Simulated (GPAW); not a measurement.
# Optical spectrum of BeSe, level by level

Settings are changed, step by step, from a base run on BeSe. The cell comes from an older database entry, whose edges can differ from later determinations, mostly by under a per cent.

Method: DFT, PBE, plane-wave PAW (GPAW data sets), scalar-relativistic, RPA, optical limit, in GPAW 26.7.0.

The database entry behind the starting cell differs from later determinations by our own check (about 1.3 % short), so it need not match the best structure at ambient conditions.

**1. The structure**

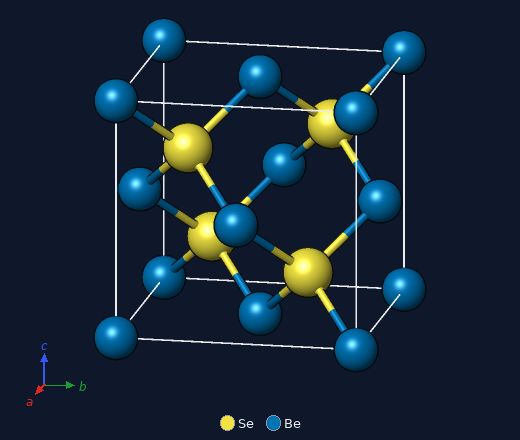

The cell as given, slightly off an axis (selenium yellow, beryllium blue). This picture shows the conventional cell, with its axes. Bonds to atoms that aren't drawn are left out. Some periodic images of atoms are drawn too.

**2. Ground state**

First the ground state: is it a metal or has it a gap?

This step: DFT, PBE, plane-wave PAW (GPAW data sets), scalar-relativistic, ground state (GPAW 26.7.0).

File gs.py:

```python
from ase import Atoms
from ase.dft.bandgap import bandgap
from gpaw import GPAW, PW, FermiDirac

atoms = Atoms(['Se', 'Be'],
              cell=[[0.000000000000, 2.535000000000, 2.535000000000],
                    [2.535000000000, 0.000000000000, 2.535000000000],
                    [2.535000000000, 2.535000000000, 0.000000000000]],
              scaled_positions=[[0.750000000000, 0.750000000000, 0.750000000000],
                                [0.000000000000, 0.000000000000, 0.000000000000]],
              pbc=[True, True, True])
atoms.calc = GPAW(mode=PW(500), xc='PBE', kpts={'size': (8, 8, 8), 'gamma': True},
                  occupations=FermiDirac(0.05), maxiter=150, txt='gs.txt')
print('energy (eV)', atoms.get_potential_energy())
print('Fermi level (eV)', atoms.calc.get_fermi_level())
print('valence electrons', atoms.calc.get_number_of_electrons())
print('gap (eV)', bandgap(atoms.calc, output=None)[0])
print('direct gap (eV)', bandgap(atoms.calc, direct=True, output=None)[0])
atoms.calc.write('gs.gpw')
```

The run is started by

```console
$ OMP_NUM_THREADS=1 python gs.py
```

Numbers of over 12 decimals in the logs are rounded to 6 here.

The program printed:

```text
__  _  _
 | _ |_)|_||  |
 |__||  | ||/\| - 26.7.0

Versions:
  Python: 3.12.14
  ASE:    3.29.0
  Numpy:  2.5.5
  Scipy:  1.18.1
  Libxc:  7.0.0

Input parameters:
  mode=PW(ecut=500.0),
  kpts=MonkhorstPack(size=(8, 8, 8), gamma=True),
  maxiter=150,
  occupations=Occupations(name='fermi-dirac', width=0.05, fixmagmom=False),
  xc=XC(name='PBE')

Diagonalizing LCAO Hamiltonian
Converting LCAO to pw mode

[...]
|          6 |        10.407 |     0.000 |
|          7 |        10.407 |     0.000 |

Gap: 2.527 eV
Transition (v -> c):
  (s=0, k=0, n=3, [0.00, 0.00, 0.00]) -> (s=0, k=24, n=4, [0.50, 0.50, 0.00])
Direct/indirect transitions are different
Direct gap: 4.700 eV
Transition at: (s=0, k=0, n=3, [0.00, 0.00, 0.00])

--- standard output ---
energy (eV) -8.745145
Fermi level (eV) 6.703141
valence electrons 8.0
gap (eV) 2.527012
direct gap (eV) 4.700189
[key lines of the parts left out:]
Converged in 8 steps
Free energy:      -8.745145
dipole moment: (-1.237951, -1.237951, -1.237951)  # |e|*Ang
```

Run time: 3.5 s. Hardware: 1 thread of Arm Neoverse V2, shared host; peak memory 0.13 GiB.

Numbers from this step:

* energy: -8.745 eV
* Fermi energy: 6.703 eV
* gap on the k-mesh: 2.527 eV
* direct gap on the mesh: 4.700 eV
* electrons: 8

There is a gap, 2.53 eV on this mesh (points off the mesh can give less), so no carriers' term is needed.

**3. Bands for the response**

At the fixed density, many empty bands are solved on the mesh of the response, since the spectrum sums over them.

This step: DFT, PBE, plane-wave PAW (GPAW data sets), scalar-relativistic, bands at fixed density (GPAW 26.7.0).

File nscf.py:

```python
from ase.dft.bandgap import bandgap
from gpaw import GPAW, FermiDirac

calc = GPAW('gs.gpw').fixed_density(kpts={'size': (12, 12, 12), 'gamma': True}, nbands=28, convergence={'bands': 22},
                                    occupations=FermiDirac(0.001), txt='nscf.txt')
print('gap (eV)', bandgap(calc, output=None)[0])
print('direct gap (eV)', bandgap(calc, direct=True, output=None)[0])
print('top band over the Fermi level (eV)', min(calc.get_eigenvalues(kpt=k)[21] for k in range(len(calc.get_ibz_k_points()))) - calc.get_fermi_level())
calc.write('full.gpw', mode='all')
```

The run is started by

```console
$ OMP_NUM_THREADS=1 python nscf.py
```

The program printed:

```text
Diagonalizing LCAO Hamiltonian
Converting LCAO to pw mode
convergence criteria:
- Maximum integral of absolute [eigenst]ate change: 4e-08 eV^2 / valence electron
maximum number of iterations: 150

SCF iterations
|iter     |      energy | eigst |  dens |
|iter:   1||             | +3.32 |       |
|iter:   2||             | +1.66 |       |
|iter:   3||             | -0.53 |       |
|iter:   4||             | -2.04 |       |
|iter:   5||             | -3.70 |       |
|iter:   6||             | -4.96 |       |
|iter:   7||             | -6.49 |       |
|iter:   8||             | -7.40c|       |
SCF steps: 8
  __  _  _
 | _ |_)|_||  |
 |__||  | ||/\| - 26.7.0

Versions:
  Python: 3.12.14
  ASE:    3.29.0
  Numpy:  2.5.5
  Scipy:  1.18.1
  Libxc:  7.0.0

Input parameters:
  mode=PW(ecut=500.0),
  convergence={'bands': 22},
  gpts=array([20, 20, 20]),
  kpts=MonkhorstPack(size=(12, 12, 12), gamma=True),
  maxiter=150,
  nbands=28,
  occupations=Occupations(name='fermi-dirac', width=0.001, fixmagmom=False),
  parallel={},
  xc=XC(name='PBE')

--- standard output ---
gap (eV) 2.527012
direct gap (eV) 4.700189
top band over the Fermi level (eV) 27.259848
```

Run time: 19 s. Hardware: 1 thread; peak memory 0.17 GiB.

**4. Dielectric function, RPA**

Local fields let the induced charge screen the field inside the cell, which as a rule lowers ε, most along directions where the density is uneven.

This step: DFT, PBE, plane-wave PAW (GPAW data sets), scalar-relativistic, RPA, optical limit (GPAW 26.7.0).

File df.py:

```python
from gpaw.response.df import DielectricFunction

df = DielectricFunction('full.gpw', frequencies={'type': 'nonlinear', 'domega0': 0.03, 'omega2': 8},
                        ecut=60,
                        eta=0.15,
                        nbands=22,
                        txt='df.txt')
for direction in ['x']:
    df.get_dielectric_function(xc='RPA', direction=direction, filename=f'df_{direction}.csv')
```

The run is started by

```console
$ OMP_NUM_THREADS=1 python df.py
```

The program printed:

```text
Using integrator: PointIntegrator
NonLinearFrequencyDescriptor(from 0.000 to 49.084 eV, 463 points)
Nonperiodic BCs:  [False False False]
Using integrator: PointIntegrator
NonLinearFrequencyDescriptor(from 0.000 to 49.084 eV, 463 points)
Nonperiodic BCs:  [False False False]

Calculating chi0 body with:
    Ground state adapter containing:
    Number of spins: 1
    Number of kpoints: 1728
    Number of irreducible kpoints: 72
    Number of completely occupied states: 4
    Number of partially occupied states: 4

    Linear response parametrization:
    q_c: [0.0, 0.0, 0.0]
[...]
Calculating chi0 optical extensions with:
    Ground state adapter containing:
    Number of spins: 1
    Number of kpoints: 1728
    Number of irreducible kpoints: 72
    Number of completely occupied states: 4
    Number of partially occupied states: 4

    Linear response parametrization:
    Number of frequency points: 463
    Planewave cutoff: 60.0
    Number of bands: 22
    Number of planewaves: 27
    Broadening (eta): 0.15
Integrating chi0 head and wings.

Symmetries of q_c:
    Direct symmetries (Uq -> q): 24
    Indirect symmetries (TUq -> q): 24
In total 48 allowed symmetries.

72 groups of equivalent kpoints. 95.833333% reduction.

Integral kind: spectral function wings
```

Wall time 3.3 s (1 thread); peak memory 0.18 GiB.

Numbers from this step:

- electronic dielectric constant ε∞, mean over x, y and z (by symmetry where fewer were run): 5.664
- main peak of Im epsilon, first axis: 6.296 eV

The Im ε, E ∥ x has structure finer than the step of the table below, so its rows give means over 2 eV, whole bins alone (the curve runs from 0 to 21.9 eV). Peaks (eV: height): 6.3: 16.7.

Values under the direct gap are tails of Lorentzian lines. Table of Im ε, E ∥ x by photon energy; means over each step:

```
photon energy (eV)  Im ε, E ∥ x
                 2       0.0788
                 4        0.755
                 6         11.0
                 8         7.44
                10         3.14
                12         1.82
                14         1.09
                16        0.650
                18        0.478
                20        0.405
```

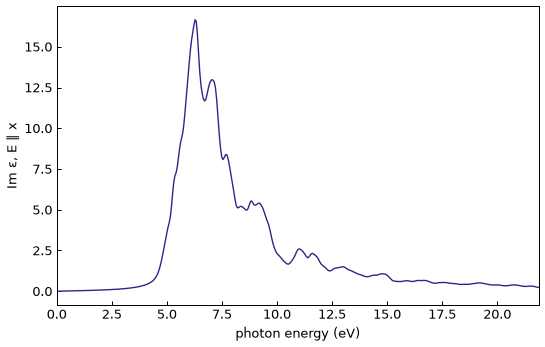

Im ε, E ∥ x, plotted against photon energy.

**5. ALDA kernel**

ALDA on top of RPA lets exchange and correlation respond too.

This step: DFT, PBE, plane-wave PAW (GPAW data sets), scalar-relativistic, linear-response TDDFT with the ALDA kernel, optical limit (GPAW 26.7.0).

Changes to df.py since step 4:

```diff
@@ -8,2 +8,2 @@
 for direction in ['x']:
-    df.get_dielectric_function(xc='RPA', direction=direction, filename=f'df_{direction}.csv')
+    df.get_dielectric_function(xc='ALDA', direction=direction, filename=f'df_{direction}.csv')
```

The run is started by

```console
$ OMP_NUM_THREADS=1 python df.py
```

The program printed:

```text
Using integrator: PointIntegrator
NonLinearFrequencyDescriptor(from 0.000 to 49.084 eV, 463 points)
Nonperiodic BCs:  [False False False]
Using integrator: PointIntegrator
NonLinearFrequencyDescriptor(from 0.000 to 49.084 eV, 463 points)
Nonperiodic BCs:  [False False False]

Calculating chi0 body with:
    Ground state adapter containing:
    Number of spins: 1
    Number of kpoints: 1728
    Number of irreducible kpoints: 72
    Number of completely occupied states: 4
    Number of partially occupied states: 4

    Linear response parametrization:
    q_c: [0.0, 0.0, 0.0]
[...]
Calculating chi0 optical extensions with:
    Ground state adapter containing:
    Number of spins: 1
    Number of kpoints: 1728
    Number of irreducible kpoints: 72
    Number of completely occupied states: 4
    Number of partially occupied states: 4

    Linear response parametrization:
    Number of frequency points: 463
    Planewave cutoff: 60.0
    Number of bands: 22
    Number of planewaves: 27
    Broadening (eta): 0.15
Integrating chi0 head and wings.

Symmetries of q_c:
    Direct symmetries (Uq -> q): 24
    Indirect symmetries (TUq -> q): 24
In total 48 allowed symmetries.

72 groups of equivalent kpoints. 95.833333% reduction.

Integral kind: spectral function wings
```

It took 4 s on 1 thread; peak memory 0.38 GiB.

Read-outs, printed or worked out from the files:

```
electronic dielectric constant ε∞, mean over x, y and z (by symmetry where fewer were run) : 6.009
main peak of Im epsilon, first axis                                                        : 6.235 eV
```

The Im ε has structure finer than the step of the table below, so its rows give means over 2 eV, whole bins alone (the curve runs from 0 to 21.9 eV). Peaks (eV: height): base run 6.3: 16.7; ALDA kernel 6.2: 18.5.

The runs together. The Im ε by photon energy; means over each step:

```
photon energy (eV)  base run  ALDA kernel
                 2    0.0788       0.0891
                 4     0.755        0.898
                 6      11.0         12.6
                 8      7.44         7.40
                10      3.14         2.99
                12      1.82         1.73
                14      1.09         1.03
                16     0.650        0.608
                18     0.478        0.455
                20     0.405        0.375
```

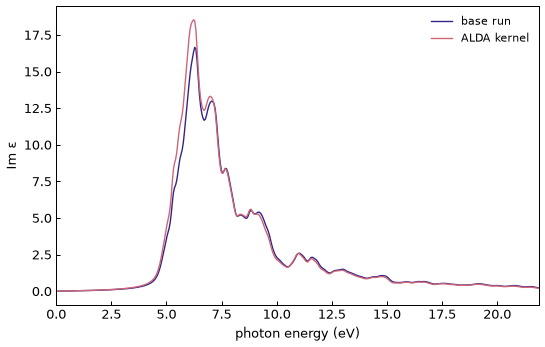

Im ε against photon energy.

ε∞ goes from 5.66 to 6.01 and the main peak goes from 6.30 to 6.24 eV, at about the same cost with the bands' step included (this step alone took 4 s, against 3.3 s).

**6. Summary of results**

- electronic dielectric constant ε∞, mean over x, y and z (by symmetry where fewer were run) (RPA): 5.66
- main peak of Im epsilon, first axis: 6.30 eV

**Reading.** ε∞ moves in “ALDA kernel” (+6 %). On the mesh the gap is 2.53 eV and the least direct gap 4.70 eV, so on this mesh the band edges lie at different points. In the base spectrum excitons and phonon-assisted transitions are missing; PBE gaps are as a rule too small, which pulls the onset down and ε∞ up. The sum runs over mesh points, so small or evenly spaced maxima can still be ripples of the mesh.

[Machine, clock and banner lines and Python warnings are left out of the logs.]

[Logs are printed without paths, hosts, clocks, repeated set-up lines and the standing remarks that a program may print on its own settings, such as how far it seeks lower states.]

[Hosts, paths, dates, database ids (printed as entryN), source tags and the programs' standing remarks are cut or masked in the printed files.]
